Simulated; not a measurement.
Single-point calculation, with input and output: ZrS

The run: single-point calculation of ZrS (2 atoms in the cell). Method and program: DFT LDA, scalar-relativistic, plane waves, PAW, PAW set soft_1, no spin polarisation.

The structure derives from an entry of the Crystallography Open Database.

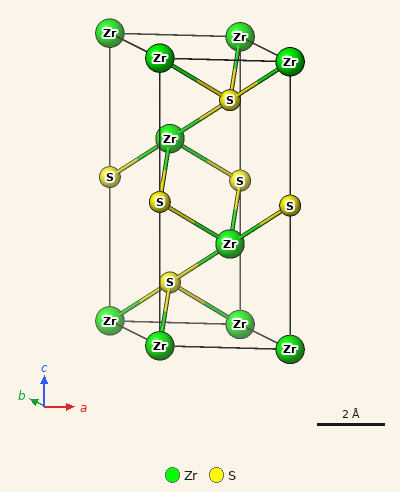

Figure 1. The structure (ball-and-stick view of the cell 3 times as large as that of the calculation, set on its symmetry axes, seen slightly off an axis).

Input
```yaml
crystal:
  lattice:
    - [-0.1612653102, 2.6191710719, 2.6191710719]
    - [2.6191710719, -0.1612653102, 2.6191710719]
    - [2.6191710719, 2.6191710719, -0.1612653102]
  atoms:
    - { symbol: Zr, position: [0.0, 0.0, 0.0] }
    - { symbol: S, position: [0.5, 0.5, 0.5] }
basis:
  ecutwfc: 420
kpoints:
  mp_grid: { grid: [16, 16, 16] }
hamiltonian:
  xc: lda
  pseudopotentials: { kind: paw, paw: { folder: soft_1 } }
scf:
  occupations: { method: gaussian, width: 0.15 }
output:
  forces: true
  stress: true
  eigenvalues: true
  write_density: true
  write_potential: true
  elf: true
  volumetric_format: npy
```

Machine: 1 thread of Intel Xeon @ 2.50GHz (Skylake/Cascade Lake), 12 GiB of memory available, shared host.

Command:
```bash
dft run input.yaml --threads 1 --pin off --max-ram 2048MiB --backend cpu --events-out ev --progress --plain --runs-dir out
```

The program's output
```
Warning: [file] the record states the generating functional pbe (its physics header spells it `PBE`), which answers neither for hamiltonian.xc's functional nor for the lda family's — results may be inconsistent (PPs are generated against a specific XC)
Warning: [file] the record states the generating functional pbe (its physics header spells it `PBE`), which answers neither for hamiltonian.xc's functional nor for the lda family's — results may be inconsistent (PPs are generated against a specific XC)
Engine: dft, x86_64-unknown-linux-gnu
Pseudopotentials: kind: paw
Pseudopotential: Zr, paw, valence charge 12, recommended cutoff 420 eV (normal), [file]
Pseudopotential: S, paw, valence charge 6, recommended cutoff 420 eV (normal), [file]
Functional definition: SPW92
  exchange = slater_x
  correlation = pw_c
Crystal: 2 atoms, lattice volume = 39.250 Å³
Basis set: ecut = 420 eV, 771 PW (Γ)
Bands: 13, of which v1, the nominal top of the filled ones, is band 9 counted from 1 (8 counted from 0)
Symmetry: 12 space group operations
Space group: R-3m (ITA 166), of the structure as read, at distance tolerance 3.4e-5 Å
k-points: 417 of 4096
Non-local potential: Zr, projectors of the file, l = 0: 3, l = 1: 2, l = 2: 2, l = 3: 1
Non-local potential: S, projectors of the file, l = 0: 2, l = 1: 2, l = 2: 1
PAW form: soft (Blöchl's): semilocal exchange-correlation on the pseudo side does not see the compensation charge
PAW frozen core: Zr, regenerated for the run's functional, and the local potential with it (the file was generated under x = pbe(κ = 0.804, μ = 0.2195149727645171), c = pbe(β = 0.06672455060314922))
PAW frozen core: S, regenerated for the run's functional, and the local potential with it (the file was generated under x = pbe(κ = 0.804, μ = 0.2195149727645171), c = pbe(β = 0.06672455060314922))
PAW one-centre angular grid: Zr, 590 points (default); XC on 64 Gauss nodes
PAW one-centre angular grid: S, 110 points (default); XC on 64 Gauss nodes
Initial density: superposition of atomic densities (chi_scale 0.1, normalization cell, long waves kept (reshape's long-wave potential 0.00 eV rms))
Initial wavefunctions: pseudopotential atomic-orbital guess
Functional: x = slater, c = lda
SCF iter   1: F=—  HF=-4949.989801 eV  |F-HF|=—  |Δ(HF+E_count)|=         —  Δρ=2.88e-2  dr2=4.54e-1  ethr=3.10e-3  ⟨swp⟩=6.1  Hψ=75597  notcnv=0
automatic band count: the SCF goes on with 17 bands, as 13 were too few: the levels above may hold too much charge
preconditioner: auto → Kerker (q_TF=auto, 2.396 Å⁻¹)  [metal: Δε(μ)=0.002 eV  Ē_g=10.514 eV  σ=0.150 eV  W_gap=0.01  n_scr=14 (ndim 8)  ℏωp=18.7 eV  f_vac=0.000  D(μ)=1.57/eV (n_scr^D=14)]
SCF iter   2: F=—  HF=-4949.880209 eV  |F-HF|=—  |Δ(HF+E_count)|=   1.10e-1  Δρ=1.14e-2  dr2=5.91e-2  ethr=2.52e-3  ⟨swp⟩=2.0  Hψ=12067  notcnv=0  defer=1004
SCF iter   3: F=—  HF=-4949.861860 eV  |F-HF|=—  |Δ(HF+E_count)|=   1.83e-2  Δρ=2.62e-3  dr2=2.38e-3  ethr=3.29e-4  ⟨swp⟩=2.2  Hψ=7869  notcnv=0  defer=1012
SCF iter   4: F=—  HF=-4949.861037 eV  |F-HF|=—  |Δ(HF+E_count)|=   8.22e-4  Δρ=4.51e-4  dr2=9.18e-5  ethr=1.32e-5  ⟨swp⟩=2.3  Hψ=9304  notcnv=0  defer=1012
SCF iter   5: F=—  HF=-4949.861017 eV  |F-HF|=—  |Δ(HF+E_count)|=   2.09e-5  Δρ=1.07e-4  dr2=5.58e-6  ethr=5.10e-7  ⟨swp⟩=1.5  Hψ=7920  notcnv=0  defer=1012
SCF iter   6: F=—  HF=-4949.861016 eV  |F-HF|=—  |Δ(HF+E_count)|=   6.46e-7  Δρ=2.52e-5  dr2=2.81e-7  ethr=3.10e-8  ⟨swp⟩=2.2  Hψ=8553  notcnv=0  defer=1012
SCF iter   7: F=-4949.861016 eV  HF=-4949.861016 eV  |F-HF|=1.52e-9  |Δ(HF+E_count)|=   4.65e-8  Δρ=3.39e-6  dr2=3.99e-9  ethr=5.56e-10  ⟨swp⟩=13.8  Hψ=47708  notcnv=0
SCF 1 converged in 7 iterations: F = -4949.861016 eV  dr2 = 3.99e-9
  greatest PAW one-centre occupation: 0.993 electrons in one spin orbital (limit 2), on the Zr atom at site 0 (counted from 0), in its partial waves of l = 0
```

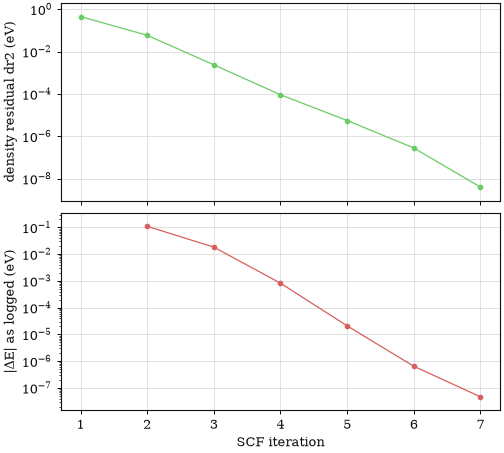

Figure 2. Convergence of the self-consistent field: density residual dr2 and size of the energy change against the SCF iteration. The residual falls at every step.

```
SCF converged after 7 iterations
Free energy (F): -4949.861016 eV
Harris-Foulkes:  -4949.861016 eV  (|F-HF|=1.52e-9)
Internal energy: -4949.844012 eV  (E = F + TS)
E sigma→0 (E₀):  -4949.852514 eV
Entropy (-TS):   -0.017004 eV (-8.502 meV/atom)
Fermi energy:    12.989263 eV
--- Per-component energies (eV) ---
  E_band       = -98.666863
  E_kinetic    = 422.563601
  E_local      = -733.423584  (includes V_loc(G=0)·N_el)
  E_nonlocal   = 113.565593
  E_hartree    = 236.054791
  E_xc         = -242.197349
  E_vxc        = -266.032431  (∫ρ·V_xc dr)
  E_paw        = -3435.607398  (= ΣΔE_a)
  E_vpaw       = -107.448300  (= ΣTr[D̂ρ^β])
  E_aug_tail   = -0.000024  (compensation charges beyond the density's cutoff)
  E_ewald      = -1311.323240
  E_core_change = 0.523598  (= ΣΔE_core)
  E_smearing   = -0.017004  (= −TS)
  E_closure    = 0.000000  (closes the sum)
  Σ components = -4949.861016   (vs F -4949.861016, Δ=0.00e0)
--- Forces (eV/Å), atoms counted from 1 ---
  atom   1  Zr     0.00000000    -0.00000000    -0.00000000
  atom   2  S     -0.00000000    -0.00000000     0.00000000
  max |Σ_I F_I| component: 5.52e-30 eV/Å
--- Stress (GPa, compression-positive) ---
      -16.507959       1.498219       1.498219
        1.498219     -16.507959       1.498219
        1.498219       1.498219     -16.507959
  P = ⅓ Tr σ = -16.5080 GPa (-165.080 kbar)
--- Band table (eV; the first three rows and the last of 417) ---
  k-point 0: bands = ["-37.0106", "-15.0418", "-15.0418", "-14.9622", "-2.3586", "9.4589", "9.4589", "9.8917", "11.5208", "11.5208", "12.3247", "12.4738", "12.4738", "14.2993", "20.2930", "24.3057", "24.3057"]
  k-point 1: bands = ["-37.0100", "-15.0497", "-15.0421", "-14.9648", "-2.3182", "9.1856", "9.2894", "9.7030", "11.6171", "11.6589", "12.4048", "12.6778", "12.7001", "14.5008", "20.4146", "23.9665", "24.0463"]
  k-point 2: bands = ["-37.0083", "-15.0731", "-15.0431", "-14.9708", "-2.2009", "8.5413", "8.9081", "9.3235", "11.8360", "11.9236", "12.5859", "13.2282", "13.2699", "15.0535", "20.6905", "23.2204", "23.3538"]
  k-point 416: bands = ["-36.9863", "-15.2442", "-15.0796", "-15.0796", "-0.9236", "5.5171", "7.0555", "7.0555", "14.5563", "14.5563", "14.6039", "14.7607", "18.2021", "18.2021", "18.2753", "18.2753", "22.9157"]
```

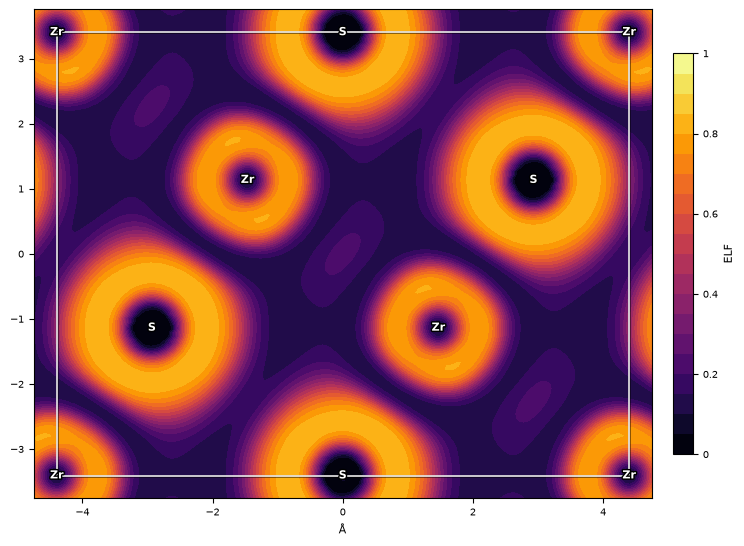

Figure 3. Electron localisation function on the (110) plane of the conventional cell. The section cuts through Zr and S sites. Zr–S (2.70 Å): the ELF is about 0.25 at the midpoint (a polar contact without a shared pair, in a metal). The strong features right at Zr lie inside the PAW spheres (semicore, d or f shells) and say nothing about bonding. In a PAW calculation such maps are meaningful between the atoms, not at the nuclei.

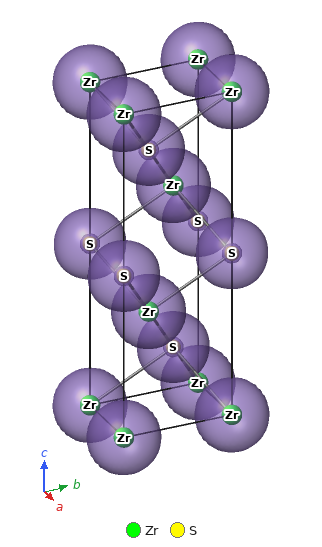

Figure 4. Isosurface of the valence electron density at 0.6 e/Å³ (purple), seen slightly off an axis. Sticks mark near contacts. The outline is the cell set on symmetry axes. At this value the density breaks into separate islands; it holds about 60 % of the electrons treated as valence (semicore included). It is pinched off along the Zr–S (2.70 Å) contacts. On the grid the lowest density along these lines, outside the cores, is 0.29 e/Å³ (Zr–S, 2.70 Å).

Summary

| quantity | value |
| --- | --- |
| outcome | converged |
| space group (tolerance 0.01 Å) | R-3m (166) |
| electrons treated | 18 |
| free energy | −4949.8610 eV |
| Fermi energy | 12.989 eV |
| gap on the k-point mesh | none (metallic) |
| pressure | −16.51 GPa |
| largest force (length of the vector) | under 0.001 eV/Å |
| wall time | 25 s |
| peak memory | 0.53 GiB |

Remarks

The program warns: the PAW datasets were made with another functional. The cell is under a tension of 16.5 GPa at this level, so it is not at its equilibrium volume.
